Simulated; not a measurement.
MnS

Input

```
crystal:
  lattice:
    - [3.9535769233, 0.0, 0.0]
    - [-1.9767884617, 3.4238980514, 0.0]
    - [0.0, 0.0, 6.34252886]
  atoms:
    - { symbol: Mn, position: [0.6666666667, 0.3333333333, 0.49884467], spin: 4.0 }
    - { symbol: Mn, position: [0.3333333333, 0.6666666667, 0.99884467], spin: 4.0 }
    - { symbol: S, position: [0.3333333333, 0.6666666667, 0.6261543] }
    - { symbol: S, position: [0.6666666667, 0.3333333333, 0.1261543] }
hamiltonian:
  xc: pbe
  pseudopotentials: { kind: paw }
magnetization:
  spin_polarized: true
kpoints:
  mp_grid: { grid: [8, 8, 4] }
scf:
  occupations: { method: fermi_dirac, width: 0.05 }
basis:
  ecutwfc: "250 eV"
output:
  forces: true
  stress: true
  eigenvalues: true
  write_density: true
  write_potential: true
  elf: true
  volumetric_format: npy
```

Run with:

```sh
dft run input.yaml --threads 2 --pin off --max-ram 5120MiB --backend cpu --events-out ev --progress --plain --runs-dir out
```

Below, planes, directions and counts refer to the conventional cell (a = 3.95 Å, b = 3.95 Å, c = 6.34 Å, α = 90.00°, β = 90.00°, γ = 120.00°).

Space group P6₃mc; a structure from a database of computed crystals, not necessarily the ambient phase; computed pressure about 4 GPa in this cell; the SCF solution may not be the lowest one; the program warned that the cutoff is below the recommended one and another magnetic order may lie lower; spin-polarised.

Level of theory: Kohn-Sham DFT of a periodic cell, PBE, built-in PAW.

In a PAW calculation such maps are meaningful between the atoms, not at the nuclei.

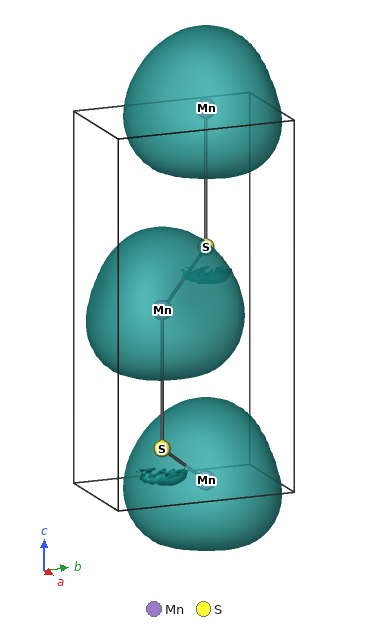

Figure 1. Isosurface of the spin density at +0.04 e/Å³ (teal), seen slightly off an axis. Sticks mark near contacts.

**Which atoms carry the moments, and with what signs?**

The spin density sits on Mn: +4.1 μB (×2) in one cell of 4 atoms, with smaller moments on S (up to +0.13 μB): parallel moments (a ferromagnetic arrangement) in this solution. The cell of the calculation (4 atoms) carries 9.9 μB of net spin moment.

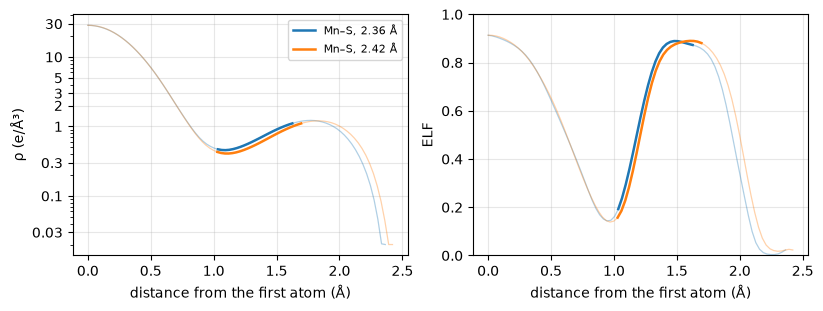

Figure 2. Valence pseudo-density and ELF along straight lines between neighbouring atoms. Thin, pale parts lie inside the atomic spheres.

**What can be read from the curves?**

Mn–S (2.36 Å): the density is about 0.49 e/Å³ at the midpoint; the ELF peaks at about 0.90 in the valence shell of S, 0.9 Å from its nucleus, and is about 0.50 at the midpoint.
Mn–S (2.42 Å): the density is about 0.44 e/Å³ at the midpoint; the ELF peaks at about 0.90 in the valence shell of S, 0.8 Å from its nucleus, and is about 0.50 at the midpoint.

Run time: the PBE single point behind this (4 atoms in its input) needed 7.2 s (wall time) on 2 threads of Arm Neoverse V1, with a peak memory of 0.38 GiB. The host was shared, so the time is rough. The program was a development build.
